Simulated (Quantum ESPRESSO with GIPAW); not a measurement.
# ¹H NMR spectrum of H₂SeO₃, calculated

H₂SeO₃ (space group P1, No. 1). GIPAW with PBEsol, as programmed for Quantum ESPRESSO, gave the shielding tensors, after the atoms had been relaxed in the given cell. Shifts (zero: tetramethylsilane) follow from the shieldings by a line fitted to 11 measured values of other solids, which scatter about it by 0.6 ppm. The spectrum is drawn from the tensors for spinning at 30 kHz in 9.4 T, with lines 0.50 ppm wide; couplings between nuclei are left out.

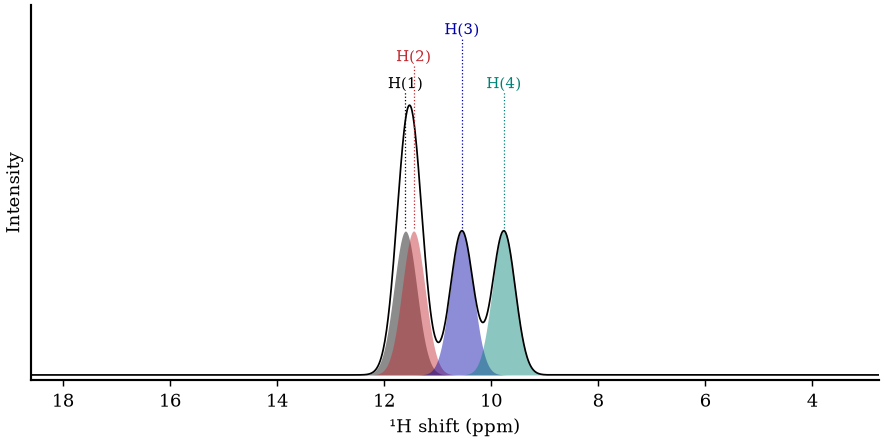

| site | neighbours | atoms in the computed cell | shift (ppm) |
| --- | --- | --- | --- |
| H(1) | one O at 1.04 Å, with a hydrogen bond to O at 1.54 Å | 1 | 11.60 |
| H(2) | one O at 1.04 Å, with a hydrogen bond to O at 1.54 Å | 1 | 11.45 |
| H(3) | one O at 1.02 Å, with a hydrogen bond to O at 1.60 Å | 1 | 10.55 |
| H(4) | one O at 1.02 Å, with a hydrogen bond to O at 1.65 Å | 1 | 9.76 |

Each line's area counts the atoms of its site, here 1 : 1 : 1 : 1 from left to right. The scale runs to the left, so the line farthest to the right belongs to the most shielded site, H(4). H(1) and H(2) lie 0.15 ppm apart, less than the width of the lines, and run into one. NMR of H₂SeO₃ has been measured on another structure (P2₁2₁2₁).

Measured cost of this study's runs, whether or not they are used above (PBEsol, H2SeO3, 12 atoms, k-mesh 4×4×3, cutoff 65 Ry), all on 4 MPI ranks of Arm Neoverse V1, shared host:

| program | run | wall time |
| --- | --- | --- |
| Quantum ESPRESSO's pw.x | SCF | 3.4 min |
| Quantum ESPRESSO's gipaw.x | NMR shieldings | 27 min |

Each time is that of one step. Some steps read the files of earlier runs, which need not all be listed here.

[This study's Quantum ESPRESSO runs used a patched development version (8.0dev).]
